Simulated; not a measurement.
# Single-point calculation of GaP

System: GaP (F-43m, 54 atoms in the cell).
Method: DFT PBE, scalar-relativistic, plane waves, PAW, no spin polarisation.

The structure derives from an entry of the Crystallography Open Database.

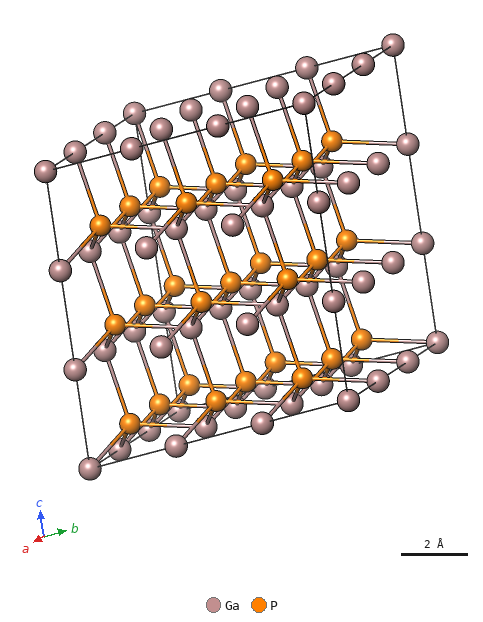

The structure as given in the input (ball-and-stick view of the cell of the calculation, seen slightly off an axis). An atom can appear more than once, as a periodic image. Near neighbours in the periodic cell (some may lie outside the picture): Ga has 4 P at 2.36 Å; P has 4 Ga at 2.36 Å.

Input file:
```yaml
crystal:
  lattice:
    - [0.0, 8.17575, 8.17575]
    - [8.17575, 0.0, 8.17575]
    - [8.17575, 8.17575, 0.0]
  atoms:
    - { symbol: Ga, position: [0.0, 0.0, 0.0] }
    - { symbol: Ga, position: [0.0, 0.0, 0.333333] }
    - { symbol: Ga, position: [0.0, 0.0, 0.666667] }
    - { symbol: Ga, position: [0.0, 0.333333, 0.0] }
    - { symbol: Ga, position: [0.0, 0.333333, 0.333333] }
    - { symbol: Ga, position: [0.0, 0.333333, 0.666667] }
    - { symbol: Ga, position: [0.0, 0.666667, 0.0] }
    - { symbol: Ga, position: [0.0, 0.666667, 0.333333] }
    - { symbol: Ga, position: [0.0, 0.666667, 0.666667] }
    - { symbol: Ga, position: [0.333333, 0.0, 0.0] }
    - { symbol: Ga, position: [0.333333, 0.0, 0.333333] }
    - { symbol: Ga, position: [0.333333, 0.0, 0.666667] }
    - { symbol: Ga, position: [0.333333, 0.333333, 0.0] }
    - { symbol: Ga, position: [0.333333, 0.333333, 0.333333] }
    - { symbol: Ga, position: [0.333333, 0.333333, 0.666667] }
    - { symbol: Ga, position: [0.333333, 0.666667, 0.0] }
    - { symbol: Ga, position: [0.333333, 0.666667, 0.333333] }
    - { symbol: Ga, position: [0.333333, 0.666667, 0.666667] }
    - { symbol: Ga, position: [0.666667, 0.0, 0.0] }
    - { symbol: Ga, position: [0.666667, 0.0, 0.333333] }
    - { symbol: Ga, position: [0.666667, 0.0, 0.666667] }
    - { symbol: Ga, position: [0.666667, 0.333333, 0.0] }
    - { symbol: Ga, position: [0.666667, 0.333333, 0.333333] }
    - { symbol: Ga, position: [0.666667, 0.333333, 0.666667] }
    - { symbol: Ga, position: [0.666667, 0.666667, 0.0] }
    - { symbol: Ga, position: [0.666667, 0.666667, 0.333333] }
    - { symbol: Ga, position: [0.666667, 0.666667, 0.666667] }
    - { symbol: P, position: [0.083333, 0.083333, 0.083333] }
    - { symbol: P, position: [0.083333, 0.083333, 0.416667] }
    - { symbol: P, position: [0.083333, 0.083333, 0.75] }
    - { symbol: P, position: [0.083333, 0.416667, 0.083333] }
    - { symbol: P, position: [0.083333, 0.416667, 0.416667] }
    - { symbol: P, position: [0.083333, 0.416667, 0.75] }
    - { symbol: P, position: [0.083333, 0.75, 0.083333] }
    - { symbol: P, position: [0.083333, 0.75, 0.416667] }
    - { symbol: P, position: [0.083333, 0.75, 0.75] }
    - { symbol: P, position: [0.416667, 0.083333, 0.083333] }
    - { symbol: P, position: [0.416667, 0.083333, 0.416667] }
    - { symbol: P, position: [0.416667, 0.083333, 0.75] }
    - { symbol: P, position: [0.416667, 0.416667, 0.083333] }
    - { symbol: P, position: [0.416667, 0.416667, 0.416667] }
    - { symbol: P, position: [0.416667, 0.416667, 0.75] }
    - { symbol: P, position: [0.416667, 0.75, 0.083333] }
    - { symbol: P, position: [0.416667, 0.75, 0.416667] }
    - { symbol: P, position: [0.416667, 0.75, 0.75] }
    - { symbol: P, position: [0.75, 0.083333, 0.083333] }
    - { symbol: P, position: [0.75, 0.083333, 0.416667] }
    - { symbol: P, position: [0.75, 0.083333, 0.75] }
    - { symbol: P, position: [0.75, 0.416667, 0.083333] }
    - { symbol: P, position: [0.75, 0.416667, 0.416667] }
    - { symbol: P, position: [0.75, 0.416667, 0.75] }
    - { symbol: P, position: [0.75, 0.75, 0.083333] }
    - { symbol: P, position: [0.75, 0.75, 0.416667] }
    - { symbol: P, position: [0.75, 0.75, 0.75] }
basis:
  ecutwfc: 420
  fft_grid_basis: typed
kpoints:
  mp_grid: { grid: [1, 1, 1] }
hamiltonian:
  xc: pbe
  pseudopotentials: { kind: paw }
scf:
  occupations: { method: gaussian, width: 0.05 }
output:
  forces: true
  stress: false
  eigenvalues: true
  bader: false
  write_density: true
  volumetric_format: npy
```

Hardware: 8 threads of Arm Neoverse V2, 24 GiB of memory available, shared host.

Command:
```bash
dft run input.yaml --threads 8 --pin off --max-ram 16384MiB --backend cpu --events-out ev --progress --plain --runs-dir out
```

Log:
```
Warning: the atoms were moved onto the symmetric positions of the space group found under crystal.symmetry.tolerance 1.0e-5 (fractional; no operation is sought that the atoms, as they stand in a round, miss by more than twice it, and no atom is moved by as much as it), and the run uses the moved positions. Before a round's move an operation carried an atom to 1.89e-5 Å from where it should land, the largest such distance. Atom 13 (counting from 0) moved farthest, by 9.44e-6 Å; the longest move in fractions of the cell, of whichever atom, is 0.05 of the tolerance, in 1 round. To run the atoms as typed, lower crystal.symmetry.tolerance until the operations that they miss are no longer found, or set crystal.symmetry.detect: false (a key that needs symmetry detection or time reversal refuses this as the deck is read). The positions used, in the order of the run's atom list: position: [0.0, 0.0, 0.0]; position: [0.0, 0.0, 0.33333333333333337]; position: [0.0, 0.0, 0.6666666666666666]; position: [0.0, 0.33333333333333337, 0.0]; position: [0.0, 0.33333333333333337, 0.33333333333333337]; position: [0.0, 0.33333333333333337, 0.6666666666666666]; position: [0.0, 0.6666666666666666, 0.0]; position: [0.0, 0.6666666666666666, 0.33333333333333337]; position: [0.0, 0.6666666666666666, 0.6666666666666666]; position: [0.33333333333333337, 0.0, 0.0]; position: [0.33333333333333337, 0.0, 0.33333333333333337]; position: [0.33333333333333337, 0.0, 0.6666666666666666]; position: [0.33333333333333337, 0.33333333333333337, 0.0]; position: [0.33333333333333337, 0.33333333333333337, 0.33333333333333337]; position: [0.33333333333333337, 0.33333333333333337, 0.6666666666666666]; position: [0.33333333333333337, 0.6666666666666666, 0.0]; position: [0.33333333333333337, 0.6666666666666666, 0.33333333333333337]; position: [0.33333333333333337, 0.6666666666666666, 0.6666666666666666]; position: [0.6666666666666666, 0.0, 0.0]; position: [0.6666666666666666, 0.0, 0.33333333333333337]; position: [0.6666666666666666, 0.0, 0.6666666666666666]; position: [0.6666666666666666, 0.33333333333333337, 0.0]; position: [0.6666666666666666, 0.33333333333333337, 0.33333333333333337]; position: [0.6666666666666666, 0.33333333333333337, 0.6666666666666666]; position: [0.6666666666666666, 0.6666666666666666, 0.0]; position: [0.6666666666666666, 0.6666666666666666, 0.33333333333333337]; position: [0.6666666666666666, 0.6666666666666666, 0.6666666666666666]; position: [0.08333333333333334, 0.08333333333333334, 0.08333333333333334]; position: [0.08333333333333334, 0.08333333333333334, 0.4166666666666667]; position: [0.08333333333333334, 0.08333333333333334, 0.75]; position: [0.08333333333333334, 0.4166666666666667, 0.08333333333333334]; position: [0.08333333333333334, 0.4166666666666667, 0.4166666666666667]; position: [0.08333333333333334, 0.4166666666666667, 0.75]; position: [0.08333333333333334, 0.75, 0.08333333333333334]; position: [0.08333333333333334, 0.75, 0.4166666666666667]; position: [0.08333333333333334, 0.75, 0.75]; position: [0.4166666666666667, 0.08333333333333334, 0.08333333333333334]; position: [0.4166666666666667, 0.08333333333333334, 0.4166666666666667]; position: [0.4166666666666667, 0.08333333333333334, 0.75]; position: [0.4166666666666667, 0.4166666666666667, 0.08333333333333334]; position: [0.4166666666666667, 0.4166666666666667, 0.4166666666666667]; position: [0.4166666666666667, 0.4166666666666667, 0.75]; position: [0.4166666666666667, 0.75, 0.08333333333333334]; position: [0.4166666666666667, 0.75, 0.4166666666666667]; position: [0.4166666666666667, 0.75, 0.75]; position: [0.75, 0.08333333333333334, 0.08333333333333334]; position: [0.75, 0.08333333333333334, 0.4166666666666667]; position: [0.75, 0.08333333333333334, 0.75]; position: [0.75, 0.4166666666666667, 0.08333333333333334]; position: [0.75, 0.4166666666666667, 0.4166666666666667]; position: [0.75, 0.4166666666666667, 0.75]; position: [0.75, 0.75, 0.08333333333333334]; position: [0.75, 0.75, 0.4166666666666667]; position: [0.75, 0.75, 0.75];
Engine: dft, aarch64-unknown-linux-gnu
Pseudopotentials: kind: paw
Pseudopotential: Ga, paw, valence charge 13, recommended cutoff 420 eV (normal), Ga.paw
Pseudopotential: P, paw, valence charge 5, recommended cutoff 420 eV (normal), P.paw
Functional definition: PBE
  parameter kappa = 0.804
  parameter beta = 0.06672455060314922
  exchange = pbe_x(kappa = kappa, mu = beta*pi^2/3)
  correlation = pbe_c(beta = beta)
Crystal: 54 atoms, lattice volume = 1092.981 Å³
Basis set: ecut = 420 eV, 21331 PW (Γ), exchange–correlation on 160×160×160 points (8 copies of the dense FFT grid, shifted against one another)
Bands: 297, of which v1, the nominal top of the filled ones, is band 243 counted from 1 (242 counted from 0)
Symmetry: 648 space group operations
Space group: F-43m (ITA 216), of the structure as read, at distance tolerance 1.0e-4 Å
k-points: 1
Non-local potential: Ga, projectors of the file, l = 0: 2, l = 1: 2, l = 2: 3, l = 3: 1
Non-local potential: P, projectors of the file, l = 0: 2, l = 1: 2, l = 2: 2
PAW form: soft (Blöchl's): semilocal exchange-correlation on the pseudo side does not see the compensation charge
PAW one-centre angular grid: Ga, 590 points (default); XC on 64 Gauss nodes
PAW one-centre angular grid: P, 110 points (default); XC on 64 Gauss nodes
Initial density: superposition of atomic densities (neutral atoms: chi_scale 0, normalization atom), corrected by the library's trained network
Initial wavefunctions: pseudopotential atomic-orbital guess
Functional: x = pbe(κ = 0.804, μ = 0.2195149727645171), c = pbe(β = 0.06672455060314922)
SCF iter   1: F=—  HF=-122554.375155 eV  |F-HF|=—  |Δ(HF+E_count)|=         —  Δρ=4.86e-3  dr2=3.73e-1  ethr=1.77e-3  ⟨swp⟩=9.0  Hψ=1367  notcnv=0
preconditioner: auto → Resta (q_TF=auto, 2.384 Å⁻¹)  ε∞=4.3  [insulator: Δε(μ)=1.747 eV  Ē_g=13.550 eV  σ=0.050 eV  W_gap=1.00  n_scr=258 (ndim 8)  ℏωp=24.8 eV  f_vac=0.013  D(μ)=0.00/eV (n_scr^D=0)  ε∞_Penn≈4.3]
SCF iter   2: F=—  HF=-122554.284294 eV  |F-HF|=—  |Δ(HF+E_count)|=   9.09e-2  Δρ=2.43e-3  dr2=8.55e-2  ethr=7.68e-5  ⟨swp⟩=2.0  Hψ=412  notcnv=0  defer=35
SCF iter   3: F=—  HF=-122554.275610 eV  |F-HF|=—  |Δ(HF+E_count)|=   8.68e-3  Δρ=6.40e-4  dr2=5.67e-3  ethr=1.76e-5  ⟨swp⟩=2.0  Hψ=357  notcnv=0  defer=22
automatic band count: iteration 3 solves 284 bands in place of 297: the levels show a gap, and the empty bands left out lie too high to hold charge; the band table lists the bands solved (type scf.n_extra_bands for more)
SCF iter   4: F=—  HF=-122554.277876 eV  |F-HF|=—  |Δ(HF+E_count)|=   2.27e-3  Δρ=3.58e-4  dr2=1.71e-3  ethr=1.17e-6  ⟨swp⟩=2.0  Hψ=501  notcnv=0  defer=22
SCF iter   5: F=—  HF=-122554.278074 eV  |F-HF|=—  |Δ(HF+E_count)|=   1.97e-4  Δρ=1.13e-4  dr2=1.07e-4  ethr=3.51e-7  ⟨swp⟩=2.0  Hψ=501  notcnv=0  defer=22
SCF iter   6: F=—  HF=-122554.278308 eV  |F-HF|=—  |Δ(HF+E_count)|=   2.35e-4  Δρ=1.23e-5  dr2=1.08e-6  ethr=2.20e-8  ⟨swp⟩=3.0  Hψ=609  notcnv=0  defer=22
SCF iter   7: F=—  HF=-122554.278903 eV  |F-HF|=—  |Δ(HF+E_count)|=   5.95e-4  Δρ=2.67e-6  dr2=4.99e-8  ethr=2.06e-11  ⟨swp⟩=11.0  Hψ=1235  notcnv=0
SCF iter   8: F=-122554.278903 eV  HF=-122554.278903 eV  |F-HF|=1.00e-8  |Δ(HF+E_count)|=   3.11e-7  Δρ=5.12e-7  dr2=1.89e-9  ethr=1.03e-11  ⟨swp⟩=2.0  Hψ=792  notcnv=0
SCF 1 converged in 8 iterations: F = -122554.278903 eV  dr2 = 1.89e-9
  greatest PAW one-centre occupation: 0.994 electrons in one spin orbital (limit 2), on the Ga atom at site 26 (counted from 0), in its partial waves of l = 2
SCF converged after 8 iterations
Free energy (F): -122554.278903 eV
Harris-Foulkes:  -122554.278903 eV  (|F-HF|=1.00e-8)
Internal energy: -122554.278903 eV  (E = F + TS)
E sigma→0 (E₀):  -122554.278903 eV
Fermi energy:    8.056502 eV
--- Per-component energies (eV) ---
  E_band       = -1538.620591
  E_kinetic    = 5067.853402
  E_local      = -59465.578423  (includes V_loc(G=0)·N_el)
  E_nonlocal   = 12406.730969
  E_hartree    = 27514.090017
  E_xc         = -3533.621874
  E_vxc        = -3217.968361  (∫ρ·V_xc dr)
  E_paw        = -69102.336693  (= ΣΔE_a)
  E_vpaw       = -11357.828935  (= ΣTr[D̂ρ^β])
  E_aug_tail   = -0.002818  (compensation charges beyond the density's cutoff)
  E_ewald      = -35441.413484
  E_smearing   = -0.000000  (= −TS)
  E_closure    = 0.000000  (closes the sum)
  Σ components = -122554.278903   (vs F -122554.278903, Δ=0.00e0)
--- Forces (eV/Å), atoms counted from 1 ---
  atom   1  Ga     0.00000000    -0.00000000     0.00000000
  atom   2  Ga     0.00000000    -0.00000000     0.00000000
  atom   3  Ga     0.00000000    -0.00000000     0.00000000
  atom   4  Ga     0.00000000    -0.00000000    -0.00000000
  atom   5  Ga     0.00000000    -0.00000000     0.00000000
  atom   6  Ga     0.00000000    -0.00000000     0.00000000
  atom   7  Ga     0.00000000    -0.00000000     0.00000000
  atom   8  Ga     0.00000000    -0.00000000     0.00000000
  atom   9  Ga     0.00000000    -0.00000000     0.00000000
  atom  10  Ga     0.00000000    -0.00000000     0.00000000
  atom  11  Ga     0.00000000    -0.00000000     0.00000000
  atom  12  Ga     0.00000000    -0.00000000     0.00000000
  atom  13  Ga     0.00000000    -0.00000000     0.00000000
  atom  14  Ga     0.00000000    -0.00000000     0.00000000
  atom  15  Ga     0.00000000    -0.00000000     0.00000000
  atom  16  Ga     0.00000000    -0.00000000     0.00000000
  atom  17  Ga     0.00000000    -0.00000000     0.00000000
  atom  18  Ga     0.00000000    -0.00000000     0.00000000
  atom  19  Ga     0.00000000    -0.00000000    -0.00000000
  atom  20  Ga     0.00000000    -0.00000000     0.00000000
  atom  21  Ga     0.00000000    -0.00000000     0.00000000
  atom  22  Ga     0.00000000    -0.00000000     0.00000000
  atom  23  Ga     0.00000000    -0.00000000     0.00000000
  atom  24  Ga     0.00000000    -0.00000000     0.00000000
  atom  25  Ga     0.00000000    -0.00000000     0.00000000
  atom  26  Ga     0.00000000    -0.00000000     0.00000000
  atom  27  Ga     0.00000000    -0.00000000     0.00000000
  atom  28  P      0.00000000    -0.00000000    -0.00000000
  atom  29  P      0.00000000    -0.00000000    -0.00000000
  atom  30  P      0.00000000    -0.00000000    -0.00000000
  atom  31  P      0.00000000     0.00000000    -0.00000000
  atom  32  P      0.00000000    -0.00000000    -0.00000000
  atom  33  P      0.00000000     0.00000000    -0.00000000
  atom  34  P      0.00000000     0.00000000    -0.00000000
  atom  35  P      0.00000000     0.00000000    -0.00000000
  atom  36  P      0.00000000    -0.00000000    -0.00000000
  atom  37  P      0.00000000    -0.00000000    -0.00000000
  atom  38  P      0.00000000    -0.00000000    -0.00000000
  atom  39  P      0.00000000    -0.00000000    -0.00000000
  atom  40  P      0.00000000    -0.00000000     0.00000000
  atom  41  P      0.00000000    -0.00000000    -0.00000000
  atom  42  P      0.00000000    -0.00000000    -0.00000000
  atom  43  P      0.00000000    -0.00000000    -0.00000000
  atom  44  P      0.00000000    -0.00000000    -0.00000000
  atom  45  P      0.00000000    -0.00000000    -0.00000000
  atom  46  P      0.00000000    -0.00000000    -0.00000000
  atom  47  P      0.00000000    -0.00000000    -0.00000000
  atom  48  P      0.00000000    -0.00000000     0.00000000
  atom  49  P      0.00000000    -0.00000000    -0.00000000
  atom  50  P      0.00000000    -0.00000000    -0.00000000
  atom  51  P      0.00000000    -0.00000000     0.00000000
  atom  52  P      0.00000000    -0.00000000    -0.00000000
  atom  53  P      0.00000000    -0.00000000    -0.00000000
  atom  54  P      0.00000000    -0.00000000    -0.00000000
  max |Σ_I F_I| component: 2.00e-23 eV/Å
--- Band table (eV) ---
  k-point 0: bands = ["-7.5375", "-7.5375", "-7.5375", "-7.5375", "-7.5375", "-7.5375", "-7.5365", "-7.5365", "-7.5365", "-7.5365", ... 74 levels left out ..., "-7.3771", "-7.3771", "-7.3771", "-7.3621", "-7.3621", "-7.3621", "-7.3621", "-7.3621", "-7.3621", "-7.3621", "-7.3621", "-7.3621", "-7.3621", "-7.3621", "-7.3621", "-7.3516", "-7.3516", "-7.3478", "-7.3478", "-7.3478", "-7.3478", "-7.3478", "-7.3478", "-7.3478", "-7.3478", "-7.3478", "-7.3478", "-7.3478", "-7.3478",
      "-7.3478", "-7.3478", "-7.3478", "-7.3478", "-7.3447", "-7.3447", "-7.3447", "-7.3447", "-7.3447", "-7.3447", "-7.3447", "-7.3447", "-7.3447", "-7.3447", "-7.3447", "-7.3447", "-7.3354", "-7.3354", "-7.3354", "-7.3354", "-7.3354", "-7.3354", "-5.3054", "-3.9975", "-3.9975", "-3.9975", "-3.9975", "-3.9975", "-3.9975", "-3.9975", "-3.9975", "-3.5317", "-3.5317", "-3.5317", "-3.5317", "-3.5317", "-3.5317", "-2.5528", "-2.5528", "-2.5528",
      "-2.5528", "-2.5528", "-2.5528", "-2.5528", "-2.5528", "-2.5528", "-2.5528", "-2.5528", "-2.5528", "0.8092", "0.8092", "0.8092", "0.8092", "0.8092", "0.8092", "0.8092", "0.8092", "0.8092", "0.8092", "0.8092", "0.8092", "1.9603", "1.9603", "1.9603", "1.9603", "1.9603", "1.9603", "1.9603", "1.9603", "2.1388", "2.1388", "2.1388", "2.1388", "2.1388", "2.1388", "3.1236", "3.1236", "3.1236", "3.1236", "3.1236",
      "3.1236", "3.1236", "3.1236", "3.1236", "3.1236", "3.1236", "3.1236", "4.9546", "4.9546", "4.9546", "4.9546", "4.9546", "4.9546", "4.9546", "4.9546", "4.9546", "4.9546", "4.9546", "4.9546", "5.2353", "5.2353", "5.2353", "5.2353", "5.2353", "5.2353", "5.2353", "5.2353", "5.2353", "5.2353", "5.2353", "5.2353", "6.2873", "6.2873", "6.2873", "6.2873", "6.2873", "6.2873", "6.2873", "6.2873", "6.2873",
      "6.2873", "6.2873", "6.2873", "6.2873", "6.2873", "6.2873", "6.2873", "7.2090", "7.2090", "7.2090", "8.9050", "8.9050", "8.9050", "8.9050", "8.9050", "8.9050", "9.0145", "9.0612", "9.0612", "9.0612", "9.0612", "9.0612", "9.0612", "9.0612", "9.0612", "9.6586", "9.6586", "9.6586", "9.6586", "9.6586", "9.6586", "9.6586", "9.6586", "9.6586", "9.6586", "9.6586", "9.6586", "10.0696", "10.0696", "10.0696",
      "10.0696", "10.0696", "10.0696", "11.0131", "11.0131", "11.0131", "11.9452", "11.9452", "11.9452", "11.9452", "11.9452"]
```

Summary:

```csv
quantity,value
outcome,converged
space group (tolerance 0.01 Å),F-43m (216)
electrons treated,486
free energy,−122554.2789 eV
Fermi energy,8.057 eV
gap on the k-point mesh,1.70 eV
largest force (length of the vector),under 0.001 eV/Å
wall time,3.9 s (CPU time 27 s)
peak memory,1.3 GiB
```

The program warns: the structure was made exactly symmetric. So coarse a mesh can miss the band edges, so the true gap of this method can be much smaller, or zero. The k-point mesh is coarse for a cell of this size, so the results may not be converged.
